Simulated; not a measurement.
## A series of single points on Ca

System: Ca (1 atom in the cell).
Method: Kohn-Sham DFT of a periodic cell, PBE, all-electron LAPW, scalar-relativistic, spin-polarised.

The 7 runs differ only in the geometry, by an even scaling of the cell at fixed fractional positions. The total moment is held fixed by the input. The structure derives from a Materials Project entry.

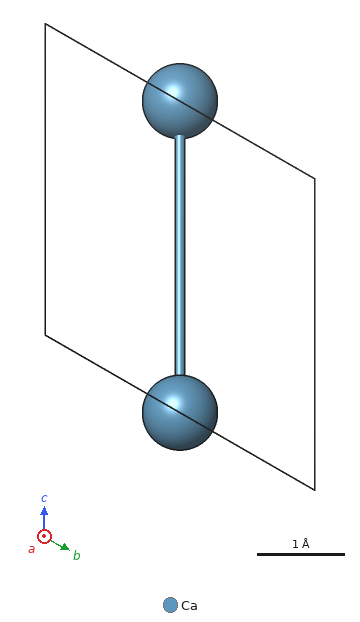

Figure 1. The structure of run 4 (ball-and-stick view of the cell of the calculation, along the a axis; atoms are numbered from 1 in the order of the input).

### Input of run 4
```yaml
crystal:
  lattice:
    - [-2.2052049036, 2.2052049036, 2.19611481]
    - [2.2052049036, -2.2052049036, 2.19611481]
    - [2.2052049036, 2.2052049036, -2.19611481]
  atoms:
    - { symbol: Ca, position: [0.5, 0.5, 0.0] }
kpoints:
  mp_grid: { grid: [9, 9, 9] }
scf:
  occupations: { method: cold, width: 0.15 }
hamiltonian:
  xc: pbe
  pseudopotentials: { kind: all_electron, lapw: { basis_error: 0.001 } }
magnetization:
  spin_polarized: true
  initial_magnetization: 0.0
  spin_locking: { lock_magnetization: hard }
output:
  forces: true
  stress: true
  eigenvalues: true
```

Command:
```bash
dft run input.yaml --threads 1 --pin off --max-ram 2560MiB --backend cpu --events-out ev --progress --plain --runs-dir out
```

Run 2 differs from it as follows:
```diff
-    - [-2.2052049036, 2.2052049036, 2.19611481]
-    - [2.2052049036, -2.2052049036, 2.19611481]
-    - [2.2052049036, 2.2052049036, -2.19611481]
+    - [-2.1754011839, 2.1754011839, 2.1664339444]
+    - [2.1754011839, -2.1754011839, 2.1664339444]
+    - [2.1754011839, 2.1754011839, -2.1664339444]
```

### Results, with one run withheld

```tsv
run	volume per atom (Å³)	free energy per atom, from the lowest run given (meV)	pressure (GPa)
1	40.155	5.15	0.86
2	41.009	?	?
3	41.864	0.00	0.13
4	42.718	0.24	−0.21
5	43.573	2.18	−0.51
6	44.427	5.70	−0.80
7	45.281	10.70	−1.07
```

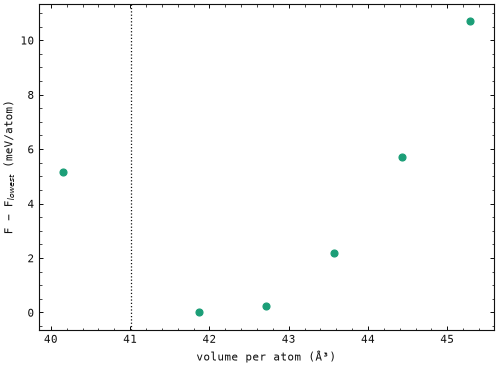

Figure 2. Free energy per atom of the runs given; the dotted line marks run 2.

Fit the runs given and predict run 2.

A cubic polynomial in V^(−2/3) (the Birch–Murnaghan form), fitted to the 6 runs given, misses them by under 0.01 meV per atom. With x = V^(−2/3) − 0.08154 Å⁻², it reads F = 0.59774 − 1444.3 x + 7.3608e+05 x² − 6.4402e+06 x³ (meV per atom). At run 2 it gives 1.60 meV per atom, and the run itself gives 1.60. The slope of the fit gives a pressure −dF/dV of 0.48 GPa there, and the run prints 0.48 GPa. The fit has its minimum at 42.175 Å³ per atom, where V d²F/dV² gives 16.5 GPa. Cell shape and fractional positions are held, so this is the stiffness under even scaling; the relaxed bulk modulus wasn't computed.

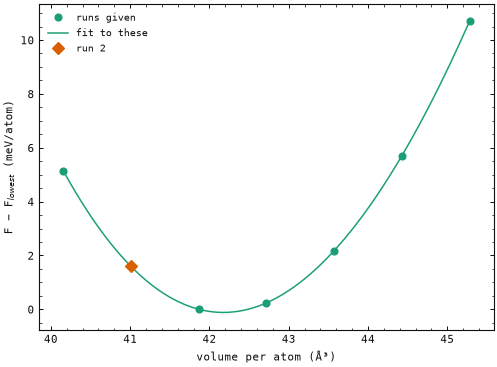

Figure 3. The fit and the withheld run.

### Output, shortened to warnings, some set-up lines, iterations and results (run 2)
```
Basis set: ecut = 90.63502051702946 eV, 79 PW (Γ), exchange–correlation at level 2
Symmetry: 16 space group operations
k-points: 75 of 729
Initial density: superposition of atomic densities (chi_scale 0.1, normalization cell)
[...]
SCF iter   1: F=—  HF=-18514.446259 eV  |F-HF|=—  |Δ(HF+E_count)|=         —  Δρ=1.52e-3 (↑1.52e-3 ↓1.52e-3)  dr2=5.18e-3  dr2_m=0.00e0  M=0.000 μB ∫|m|=0.000 μB  β_m=0.30  …
SCF iter   2: F=—  HF=-18514.446242 eV  |F-HF|=—  |Δ(HF+E_count)|=   1.63e-5  S|Δr|=    0.00e0  Δρ=1.35e-3 (↑1.35e-3 ↓1.35e-3)  dr2=4.23e-3  dr2_m=0.00e0  M=0.000 μB …
SCF iter   3: F=—  HF=-18514.450080 eV  |F-HF|=—  |Δ(HF+E_count)|=   3.84e-3  S|Δr|=    0.00e0  Δρ=7.89e-4 (↑7.89e-4 ↓7.89e-4)  dr2=1.64e-3  dr2_m=0.00e0  M=0.000 μB …
SCF iter   4: F=—  HF=-18514.450887 eV  |F-HF|=—  |Δ(HF+E_count)|=   8.08e-4  S|Δr|=    0.00e0  Δρ=2.05e-4 (↑2.05e-4 ↓2.05e-4)  dr2=1.39e-4  dr2_m=0.00e0  M=0.000 μB …
SCF iter   5: F=—  HF=-18514.450922 eV  |F-HF|=—  |Δ(HF+E_count)|=   3.44e-5  S|Δr|=    0.00e0  Δρ=4.38e-5 (↑4.38e-5 ↓4.38e-5)  dr2=5.21e-6  dr2_m=0.00e0  M=0.000 μB …
SCF iter   6: F=—  HF=-18514.450922 eV  |F-HF|=—  |Δ(HF+E_count)|=   3.92e-8  S|Δr|=    0.00e0  Δρ=1.42e-5 (↑1.42e-5 ↓1.42e-5)  dr2=4.38e-7  dr2_m=0.00e0  M=0.000 μB …
SCF iter   7: F=-18514.450922 eV  HF=-18514.450922 eV  |F-HF|=2.13e-9  |Δ(HF+E_count)|=   7.14e-8  S|Δr|=    0.00e0  Δρ=1.87e-6 (↑1.87e-6 ↓1.87e-6)  dr2=6.34e-9  dr2_m=0.00e0 …
SCF 1 converged in 7 iterations: F = -18514.450922 eV  dr2 = 6.34e-9
this state was not tested for a lower state beside it, because cold or Methfessel-Paxton smearing, or corrected tetrahedra, fill the levels in a way that the test cannot read (fill_not_monotonic; see scf.lower_state_search)
SCF converged after 7 iterations
Magnetization: 0.0000 μB (5.0000 up, 5.0000 down)
Absolute magnetization: 0.0000 μB (∫|ρ↑−ρ↓|)
Spin contamination: 0.0000 ħ² per cell (⟨S²⟩ above its minimum at these occupations)
Per-site moments (μB) at R_I (Å): [(0.0, 1.8813676033227016)]
Free energy (F): -18514.450922 eV
Harris-Foulkes:  -18514.450922 eV  (|F-HF|=2.13e-9)
Internal energy: -18514.442960 eV  (E = F + TS)
E sigma→0 (E₀):  -18514.448268 eV
Entropy (-TS):   -0.007962 eV (-7.962 meV/atom)
Fermi energy:    5.519792 (↑ 5.519792, ↓ 5.519792) eV
--- Per-component energies (eV) ---
  E_band       = -169.694237
  E_kinetic    = 18659.124673
  E_xc         = -983.245380
  E_electrostatic = -36190.322254  (all electrons and nuclei)
  E_smearing   = -0.007962  (= −TS)
  E_closure    = 0.000000  (closes the sum)
  E_atoms      = -18512.560587  (free atoms, spherical and without spin; not in F)
  Σ components = -18514.450922   (vs F -18514.450922, Δ=0.00e0)
  Basis errors (estimates in eV, not in F): energy 3.3e-4 per atom: plane waves 3.2e-4 (1.7e-4 summed), levels above the bands 6.2e-241, relativity 1.2e-8, radial functions 5.8e-6, core shells 3.0e-10; eigenvalues (radial functions only) 1.6e-6; not estimated: angular momenta, meshes, grids; target …
--- Forces (eV/Å), atoms counted from 1 ---
  atom   1  Ca    -0.00000000     0.00000000     0.00000000
  max |Σ_I F_I| component: 3.08e-32 eV/Å
--- Stress (GPa, compression-positive) ---
        0.483109      -0.000000      -0.000000
       -0.000000       0.483109       0.000000
       -0.000000       0.000000       0.476518
  P = ⅓ Tr σ = 0.4809 GPa (4.809 kbar)
```

Warnings of the run: the state was not tested for a lower one.

Cost: 7 timed runs behind this (PBE single point) took 2.4 to 2.8 s of wall time each (median 2.5 s), on one thread of Intel Xeon 6975P-C (Granite Rapids). The hosts were shared, so the times are rough. The program was a development build.
